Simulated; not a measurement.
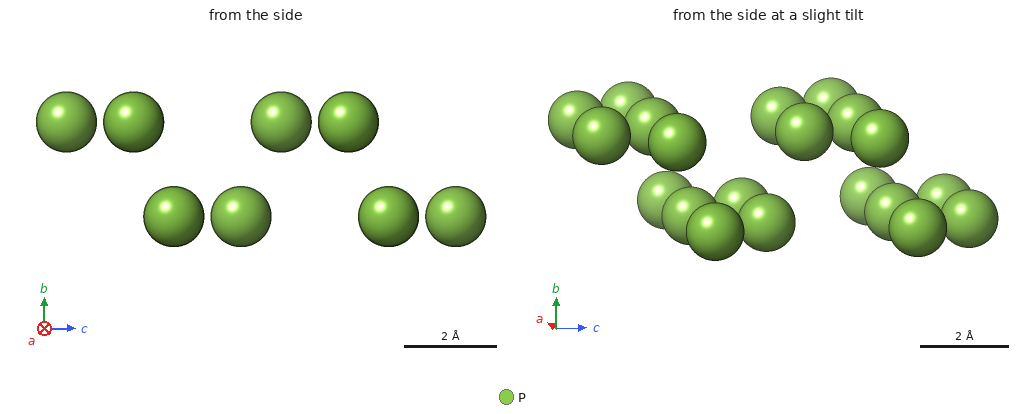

A spheres-only picture of a periodic sheet, seen from the side and from the side at a slight tilt. The surface normal points up in side views; the vacuum is left out. 2×2 cells are drawn in the plane, with atoms at the edges repeated.

The cell holds 4 P.

Question: Give the thickness from the bottom atom to the top atom.

Answer: About 2.1 Å from the lowest to the highest atom.

Question: Go down through the slab and list the planes.

Answer: Two planes: P / P.

Its origin is a structure listed in the Materials Project. The cell was then strained or its atoms displaced on purpose. It was run through an electronic-structure code as a DFT input.

Run time: the run behind this (2 SCF iterations) took 2.1 min of wall time on one thread of Intel Xeon at 2.5 GHz (Skylake/Cascade Lake). Shared host; development build.
